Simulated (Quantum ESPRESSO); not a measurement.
# Collinear magnetic orders of BaCo2As2 with Quantum ESPRESSO, part 2 of 2

Wanted: the moments of BaCo2As2 and the energy of each order that was tried.

Quantum ESPRESSO 7.5; PBE; plane waves with GBRV 1.5 PBE potentials, no spin-orbit coupling.

So far, absolute magnetization (μB): step 2 (run 1 (ferro ++)) 1.27.

## Step 4: Start 3: antiferro q=(1/2,1/2,1/2) +−+−

This order needs a doubled cell of 10 atoms. The wavevector q is in fractions of the reciprocal vectors of the crystal's primitive cell, as the cells of these inputs are built from it; moments change sign between cells as cos(2π q·R).

File pw.in:

```
&CONTROL
  calculation = 'scf'
  prefix = 'pwscf'
  outdir = './tmp'
  pseudo_dir = './pseudo'
  disk_io = 'nowf'
/
&SYSTEM
  ibrav = 0
  celldm(1) = 8
  nat = 10
  ntyp = 4
  ecutwfc = 40
  ecutrho = 280
  nbnd = 69
  occupations = 'smearing'
  smearing = 'fd'
  degauss = 0.00367493
  nspin = 2
  starting_magnetization(1) = 0
  starting_magnetization(2) = 0.1176
  starting_magnetization(3) = -0.1176
  starting_magnetization(4) = 0
/
&ELECTRONS
  conv_thr = 2d-08
  electron_maxstep = 150
  mixing_beta = 0.3
/
ATOMIC_SPECIES
Ba    137.3270 ba_pbe_v1.uspp.F.UPF
Co1    58.9332 co_pbe_v1.2.uspp.F.UPF
Co2    58.9332 co_pbe_v1.2.uspp.F.UPF
As     74.9216 as_pbe_v1.uspp.F.UPF
CELL_PARAMETERS alat
  -0.9453203019105    0.9453203019105    2.9269994528996
   0.0000000000000    0.0000000000000    2.9269994528996
   0.0000000000000    0.9453203019105    0.0000000000000
ATOMIC_POSITIONS crystal
Ba      0.0000000000    0.0000000000    0.0000000000
Ba      0.5000000000    0.0000000000    0.0000000000
Co1     0.0000000000    0.2500000000    0.5000000000
Co2     0.5000000000    0.2500000000    0.5000000000
Co1     0.5000000000    0.7500000000    0.5000000000
Co2     0.0000000000    0.7500000000    0.5000000000
As      0.0000000000    0.6570818800    0.0000000000
As      0.5000000000    0.6570818800    0.0000000000
As      0.0000000000    0.3429181200    0.0000000000
As      0.5000000000    0.3429181200    0.0000000000
K_POINTS automatic
6 12 12 0 0 0
```

Command:

```
> OMP_NUM_THREADS=1 mpirun -n 4 pw.x -nk 4 -in pw.in > pw.out
```

The log of the run:

```text
     [... lines left out ...]
Program PWSCF v.7.5 starts
     [... lines left out ...]
     number of atoms/cell      =           10
     [... lines left out ...]
     number of electrons       =       108.00
     number of Kohn-Sham states=           69
     kinetic-energy cutoff     =      40.0000  Ry
     charge density cutoff     =     280.0000  Ry
     scf convergence threshold =      2.0E-08
     [... lines left out ...]
     16 Sym. Ops., with inversion, found ( 8 have fractional translation)
     [... lines left out ...]
     number of k points=   100  Fermi-Dirac smearing, width (Ry)=  0.0037
     [... lines left out ...]
     iteration # 21     ecut=    40.00 Ry     beta= 0.30
     [... lines left out ...]
     Magnetic moment per site  (integrated on atomic sphere of radius R)
     atom   1 (R=0.335)  charge=  7.9658  magn= -0.0000
     atom   2 (R=0.335)  charge=  7.9658  magn= -0.0000
     atom   3 (R=0.225)  charge= 15.2617  magn=  0.5370
     atom   4 (R=0.225)  charge= 15.2617  magn= -0.5372
     atom   5 (R=0.225)  charge= 15.2617  magn=  0.5370
     atom   6 (R=0.225)  charge= 15.2617  magn= -0.5372
     atom   7 (R=0.225)  charge=  2.3922  magn=  0.0038
     atom   8 (R=0.225)  charge=  2.3922  magn= -0.0038
     atom   9 (R=0.225)  charge=  2.3922  magn= -0.0038
     atom  10 (R=0.225)  charge=  2.3922  magn=  0.0038
     [... lines left out ...]
     the Fermi energy is    11.4289 ev
!    total energy              =   -1496.02375401 Ry
     estimated scf accuracy    <          3.5E-09 Ry
     smearing contrib. (-TS)   =      -0.00417261 Ry
     [... lines left out ...]
     total magnetization       =    -0.00 Bohr mag/cell
     absolute magnetization    =     2.35 Bohr mag/cell
     convergence has been achieved in  21 iterations
```

It took 33 min on 4 MPI ranks of Arm Neoverse V1, shared host; peak memory 2.6 GiB.

Spin moment in the atom's sphere by atom:

| atom | spin moment in the atom's sphere (μB) |
| --- | --- |
| Ba1 | 0.000 |
| Ba2 | 0.000 |
| Co3 | 0.537 |
| Co4 | -0.537 |
| Co5 | 0.537 |
| Co6 | -0.537 |
| As7 | 0.004 |
| As8 | -0.004 |
| As9 | -0.004 |
| As10 | 0.004 |

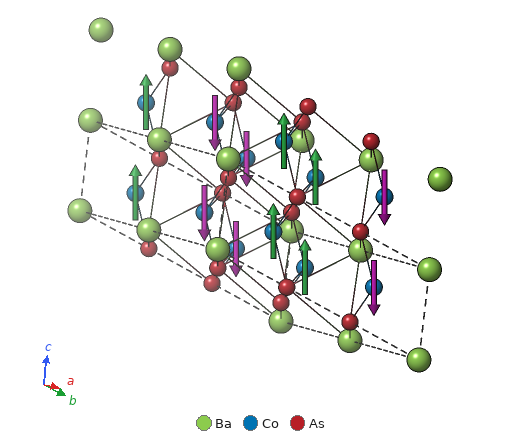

Spin moment in the atom's sphere as arrows, the longest 0.537 μB. Up and down stand for the sign. Arrows give size and sign along the axis of quantisation, drawn up and down the page. The two directions have two colours. Bonds to atoms that aren't drawn are left out. 1×1×2 cells are drawn. Some periodic images of atoms are drawn too.

Read from the output:

```
smearing term TS       : 0.05677 eV
magnetization          : 0 μB
absolute magnetization : 2.348 μB
final state            : antiferromagnetic
```

## Step 5: Run 4 (no spin polarisation)

File pw.in:

```
&CONTROL
  calculation = 'scf'
  prefix = 'pwscf'
  outdir = './tmp'
  pseudo_dir = './pseudo'
  disk_io = 'nowf'
/
&SYSTEM
  ibrav = 0
  celldm(1) = 8
  nat = 5
  ntyp = 3
  ecutwfc = 40
  ecutrho = 280
  nbnd = 37
  occupations = 'smearing'
  smearing = 'fd'
  degauss = 0.00367493
/
&ELECTRONS
  conv_thr = 1d-08
  electron_maxstep = 150
  mixing_beta = 0.3
/
ATOMIC_SPECIES
Ba    137.3270 ba_pbe_v1.uspp.F.UPF
Co     58.9332 co_pbe_v1.2.uspp.F.UPF
As     74.9216 as_pbe_v1.uspp.F.UPF
CELL_PARAMETERS alat
  -0.4726601509553    0.4726601509553    1.4634997264498
   0.4726601509553   -0.4726601509553    1.4634997264498
   0.4726601509553    0.4726601509553   -1.4634997264498
ATOMIC_POSITIONS crystal
Ba      0.0000000000    0.0000000000    0.0000000000
Co      0.7500000000    0.2500000000    0.5000000000
Co      0.2500000000    0.7500000000    0.5000000000
As      0.6570818800    0.6570818800    0.0000000000
As      0.3429181200    0.3429181200    0.0000000000
K_POINTS automatic
12 12 12 0 0 0
```

The log of the run:

```text
     [... lines left out ...]
Program PWSCF v.7.5 starts
     [... lines left out ...]
     number of atoms/cell      =            5
     [... lines left out ...]
     number of electrons       =        54.00
     number of Kohn-Sham states=           37
     kinetic-energy cutoff     =      40.0000  Ry
     charge density cutoff     =     280.0000  Ry
     scf convergence threshold =      1.0E-08
     [... lines left out ...]
     16 Sym. Ops., with inversion, found
     [... lines left out ...]
     number of k points=   163  Fermi-Dirac smearing, width (Ry)=  0.0037
     [... lines left out ...]
     iteration # 19     ecut=    40.00 Ry     beta= 0.30
     [... lines left out ...]
     the Fermi energy is    11.4551 ev
!    total energy              =    -748.00835144 Ry
     estimated scf accuracy    <          3.1E-09 Ry
     smearing contrib. (-TS)   =      -0.00398750 Ry
     [... lines left out ...]
     convergence has been achieved in  19 iterations
```

Wall time 6.6 min (4 MPI ranks); peak memory 0.92 GiB.

Numbers from this step:

- smearing term TS: 0.05425 eV
- final state: non-magnetic (no spin polarisation)

## Step 6: What a mistake does

One input was spoiled on purpose, to see how the program answers.

File pw.in:

```
&CONTROL
  calculation = 'scf'
  prefix = 'pwscf'
  outdir = './tmp'
  pseudo_dir = './pseudo'
  disk_io = 'nowf'
/
&SYSTEM
  ibrav = 0
  nat = 5
  ntyp = 3
  ecutwfc = 12
  ecutrho = 280
  nbnd = 39
  occupations = 'smearing'
  smearing = 'fd'
  degauss = 0.00367493
  nspin = 2
  starting_magnetization(1) = 0
  starting_magnetization(2) = 0.1176
  starting_magnetization(3) = 0
/
&ELECTRONS
  conv_thr = 1d-08
  electron_maxstep = 50
  mixing_beta = 0.3
/
ATOMIC_SPECIES
Ba    137.3270 ba_pbe_v1.uspp.F.UPF
Co     58.9332 co_pbe_v1.2.uspp.F.UPF
As     74.9216 as_pbe_v1.uspp.F.UPF
CELL_PARAMETERS angstrom
  -2.0009678431    2.0009678431    6.1956056272
   2.0009678431   -2.0009678431    6.1956056272
   2.0009678431    2.0009678431   -6.1956056272
ATOMIC_POSITIONS crystal
Ba      0.0000000000    0.0000000000    0.0000000000
Co      0.7500000000    0.2500000000    0.5000000000
Co      0.2500000000    0.7500000000    0.5000000000
As      0.6570818800    0.6570818800    0.0000000000
As      0.3429181200    0.3429181200    0.0000000000
K_POINTS automatic
12 12 12 0 0 0
```

The log of the run:

```text
[banner, memory and clock lines left out]
Program PWSCF v.7.5 starts

     Message from routine setup:
     using ibrav=0 with symmetry is DISCOURAGED, use correct ibrav instead

     bravais-lattice index     =            0
     lattice parameter (alat)  =      12.8714  a.u.
     unit-cell volume          =     669.6079 (a.u.)^3
     number of atoms/cell      =            5
     number of atomic types    =            3
     number of electrons       =        54.00
     number of Kohn-Sham states=           39
     kinetic-energy cutoff     =      12.0000  Ry
     charge density cutoff     =     280.0000  Ry
     scf convergence threshold =      1.0E-08
     mixing beta               =       0.3000
     number of iterations used =            8  plain     mixing
     Exchange-correlation= SLA  PW   PBE  PBE
                           (   1   4   3   4   0   0   0)

     [... lines left out ...]
     PseudoPot. # 1 for Ba read from file:
     ba_pbe_v1.uspp.F.UPF
     Pseudo is Ultrasoft + core correction, Zval = 10.0

     PseudoPot. # 2 for Co read from file:
     co_pbe_v1.2.uspp.F.UPF
     Pseudo is Ultrasoft + core correction, Zval = 17.0

     PseudoPot. # 3 for As read from file:
     as_pbe_v1.uspp.F.UPF
     Pseudo is Ultrasoft + core correction, Zval =  5.0

     atomic species   valence    mass     pseudopotential
     Ba               10.00   137.32700     Ba( 1.00)
     Co               17.00    58.93320     Co( 1.00)
     As                5.00    74.92160     As( 1.00)

     Starting magnetic structure
     atomic species   magnetization
     Ba              0.000
     Co              0.118
     As              0.000

     16 Sym. Ops., with inversion, found

   Cartesian axes

     site n.     atom                  positions (alat units)
         1        Ba     tau(   1) = (   0.0000000   0.0000000   0.0000000  )
         2        Co     tau(   2) = (   0.0000000   0.2937735   0.4548061  )
         3        Co     tau(   3) = (   0.2937735   0.0000000   0.4548061  )
         4        As     tau(   4) = (  -0.0000000   0.0000000   1.1953793  )
         5        As     tau(   5) = (   0.0000000   0.0000000   0.6238450  )

     number of k points=   163  Fermi-Dirac smearing, width (Ry)=  0.0037

     Number of k-points >= 100: set verbosity='high' to print them.

     Dense  grid:    53007 G-vectors     FFT dimensions: (  72,  72,  72)

     Smooth grid:     3749 G-vectors     FFT dimensions: (  30,  30,  30)

     Check: negative core charge=   -0.000011
     Generating pointlists ...
     new r_m :   0.2080 (alat units)  2.6773 (a.u.) for type    1
     new r_m :   0.1398 (alat units)  1.7996 (a.u.) for type    2
     new r_m :   0.1398 (alat units)  1.7996 (a.u.) for type    3

     Initial potential from superposition of free atoms

     starting charge      51.9845, renormalised to      54.0000

     negative rho (up, down):  4.902E-02 4.902E-02
     Starting wfcs are   47 randomized atomic wfcs

     Self-consistent Calculation

     iteration #  1     ecut=    12.00 Ry     beta= 0.30
     Davidson diagonalization with overlap
     ethr =  1.00E-02,  avg # of iterations =  5.9

     negative rho (up, down):  4.047E-02 4.035E-02

     total energy              =    -689.09499514 Ry
     estimated scf accuracy    <      98.25574948 Ry

     total magnetization       =     0.26 Bohr mag/cell
     absolute magnetization    =     0.37 Bohr mag/cell

     [... further iterations left out ...]

     iteration # 14     ecut=    12.00 Ry     beta= 0.30
     Davidson diagonalization with overlap
     ethr =  1.27E-10,  avg # of iterations =  2.0

     negative rho (up, down):  4.175E-02 4.175E-02

     Magnetic moment per site  (integrated on atomic sphere of radius R)
     atom   1 (R=0.208)  charge=  7.9788  magn=  0.0000
     atom   2 (R=0.140)  charge= 15.6286  magn=  0.0002
     atom   3 (R=0.140)  charge= 15.6286  magn=  0.0002
     atom   4 (R=0.140)  charge=  2.2925  magn= -0.0000
     atom   5 (R=0.140)  charge=  2.2925  magn= -0.0000

     End of self-consistent calculation

     Number of k-points >= 100: set verbosity='high' to print the bands.

     the Fermi energy is    11.2077 ev

!    total energy              =    -702.89906563 Ry
     estimated scf accuracy    <          6.4E-09 Ry
     smearing contrib. (-TS)   =      -0.00188100 Ry
     internal energy E=F+TS    =    -702.89718463 Ry

     The total energy is F=E-TS. E is the sum of the following terms:
     one-electron contribution =    -491.63561203 Ry
     hartree contribution      =     250.35146118 Ry
     xc contribution           =    -146.67041357 Ry
     ewald contribution        =    -314.94262020 Ry

     total magnetization       =     0.00 Bohr mag/cell
     absolute magnetization    =     0.00 Bohr mag/cell

     convergence has been achieved in  14 iterations
```

The job ended after 1.7 min (4 MPI ranks; peak memory 0.81 GiB).

The run converged, but its input is faulty, so its numbers are not to be trusted.

The fault in the input: a cutoff far too low.

Side by side:

```csv
quantity,this run,same start on sound input,difference
largest moment (μB),1.613e-4,0.56238,-0.562
magnetization (μB),0,1.159,-1.16
absolute magnetization (μB),0,1.274,-1.27
```

One result that differs is the largest moment, 1.6e-4 μB against 0.562 μB.

## Step 7: Ranking

An order is kept where moments of 0.15 μB or more survive with the typed signs; meshes match where a doubled cell samples the same k points as the first cell.

Orders:

```
                         start        final state  typed order kept  energy over the lowest (meV a seeded atom)  largest site moment (μB)  net moment (μB a cell of the first run)  mesh matched  CPU time (s)
                      ferro ++      ferromagnetic               yes                                           0                    0.5624                                    1.159           yes          3119
                  antiferro +-       non-magnetic                no                                       25.62                   7.90e-4                                        0           yes          4035
antiferro q=(1/2,1/2,1/2) +-+-  antiferromagnetic               yes                                       1.573                    0.5372                                        0           yes          7977
          no spin polarisation       non-magnetic                 -                                       25.56                         0                                        0           yes          1576
```

## Step 8: Outcome

```
lowest state found      : ferromagnetic (from ferro ++)
largest site moment     : 0.562 μB
next state with moments : antiferromagnetic, 1.57 meV a seeded atom higher
state without moments   : 25.6 meV a seeded atom higher
```

**Reading.** The two lowest states lie so close that the mesh, the smearing, the functional or spin–orbit coupling could swap them. At this level spin polarisation gains little. 1 start lost its moments. Only these 4 starts were compared; other wavevectors, canted and longer-period orders were not.

[Logs and program files are shortened in this print: banners, set-up blocks, solver, clock and traceback lines can be left out without a mark of their own.]

[Logs are printed without paths, hosts, clocks, repeated set-up lines and the standing remarks that a program may print on its own settings, such as how far it seeks lower states.]

[Hosts, paths, dates, database ids (printed as entryN), source tags and the programs' standing remarks are cut or masked in the printed files.]

[Where a cell is said to come from a database of computed structures, the database is the Materials Project.]
